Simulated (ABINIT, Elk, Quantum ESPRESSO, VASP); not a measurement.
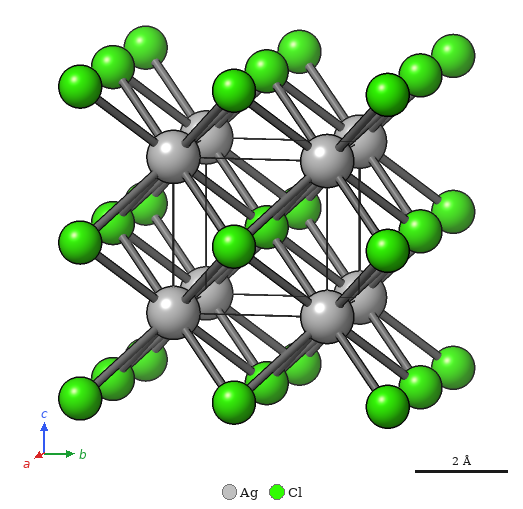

AgCl, caesium chloride (CsCl, B2) type, space group Pm-3m (No. 221), a = 3.434 Å, b = 3.434 Å, c = 3.434 Å, α = 90.00°, β = 90.00°, γ = 90.00° (20.25 Å³/atom). Drawn in the ball-and-stick manner and seen slightly off an axis. The lines enclose the conventional unit cell; boundary atoms appear with their images. The bonded neighbours beyond the faces are included. The cell is a structure listed in the Materials Project. Other forms of this composition are known.

The cell was scaled uniformly, at fixed shape and fractional positions, in four programs or potential sets. Alike in all runs: functional PBE; k mesh 8 × 8 × 8 on the run's cell of 2 atoms; occupations fermi-dirac, width 0.05 eV; no spin polarisation; no spin-orbit coupling.

Energies from Elk (all-electron):

```tsv
volume (Å³/atom)	E − E(lowest point) (meV/atom)
19.032	11.15
19.437	4.52
19.842	0.91
20.247	0.00
20.652	1.45
21.057	4.96
21.462	10.30
```

### What equilibrium volume and bulk modulus do these points give?

V0 = 20.19 Å³/atom (a0 = 3.431 Å), B0 = 47.2 GPa and B0′ = 5.4. V0 lies 0.3 % below the volume of the cell as given.

The same fit in all programs:

```tsv
program	V0 (Å³/atom)	a0 (Å)	B0 (GPa)	B0′
Elk (all-electron)	20.19	3.431	47.2	5.4
ABINIT (JTH PAW PBE v2.0)	20.18	3.430	48.7	6.2
VASP (PBE potentials, release 64 Ag, Cl)	20.17	3.430	47.4	5.5
Quantum ESPRESSO (SSSP 1.3 efficiency)	?	?	?	?
```

### Estimate the row of Quantum ESPRESSO (SSSP 1.3 efficiency).

V0 = 20.16 Å³/atom, a0 = 3.429 Å, B0 = 47.3 GPa and B0′ = 5.4. The other rows span 20.17 to 20.19 Å³/atom and 47.2 to 48.7 GPa.

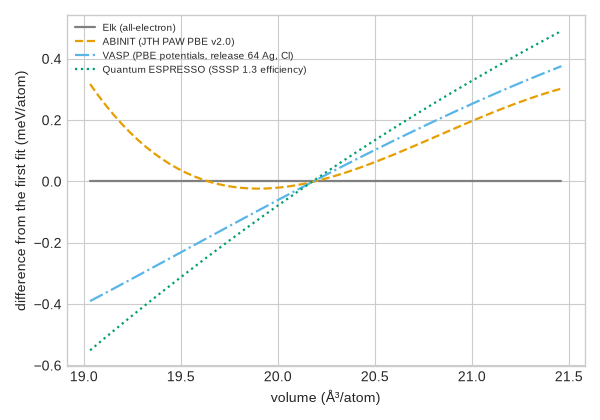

Each fitted curve, counted from its own minimum, less that of Elk (all-electron). With one functional throughout, the spread comes from potentials, basis sets and numerical settings; B0′ is uncertain by a few tenths over so narrow a range. That of ABINIT (JTH PAW PBE v2.0) lies further off, for reasons not traced.

Wall-clock times with 2 atoms in the input: PBE equation of state in Quantum ESPRESSO, 2.4 min on one thread. The times give a sense of scale. The hosts were shared with other jobs, which can slow a run. The version of Quantum ESPRESSO was 7.5.
